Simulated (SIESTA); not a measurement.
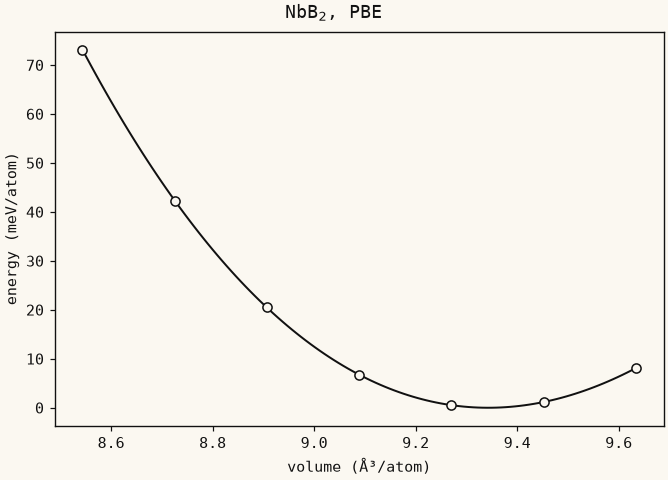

Calculation (SIESTA 5.4.2): DFT in numerical atomic orbitals with pseudopotentials, no spin polarisation; energies at scaled volumes of the given cell, shape and fractions fixed, counted from the fit's minimum, third-order Birch-Murnaghan fit. Level: PBE.

| setting | value |
| --- | --- |
| k mesh | 10×10×8 |
| occupations | Fermi–Dirac |
| smearing width | 0.05 eV |
| potentials | PseudoDojo 0.4 standard, converted to PSML |
| program settings | basis DZP, mesh cutoff 800 Ry |

Structure:
```yaml
crystal:
  lattice:
    - [3.08600, 0.00000, 0.00000]
    - [-1.54300, 2.67255, 0.00000]
    - [0.00000, 0.00000, 3.30600]
  atoms:
    - { symbol: Nb, position: [0.00000, 0.00000, 0.00000] }
    - { symbol: B, position: [0.66667, 0.33333, 0.50000] }
    - { symbol: B, position: [0.33333, 0.66667, 0.50000] }
```

Figure. Energy against volume for NbB₂, space group P6/mmm (No. 191).

A third-order Birch–Murnaghan fit gives V0 = 9.34 Å³/atom, B0 = 300 GPa and B′ = 3.5. The energy is 73.10 meV/atom at volume 8.5434 Å³/atom and 8.12 meV/atom at 9.6341 Å³/atom; the lowest computed point is at volume 9.2705 Å³/atom (0.47 meV/atom).

Keep in mind: shape and atomic fractions are frozen while scaling, which makes layered, chain and framework solids too stiff.

Run time: the PBE equation of state behind this (3 atoms in its input) took 21 min of wall time on one thread of Arm Neoverse V2. The host was shared with other jobs.
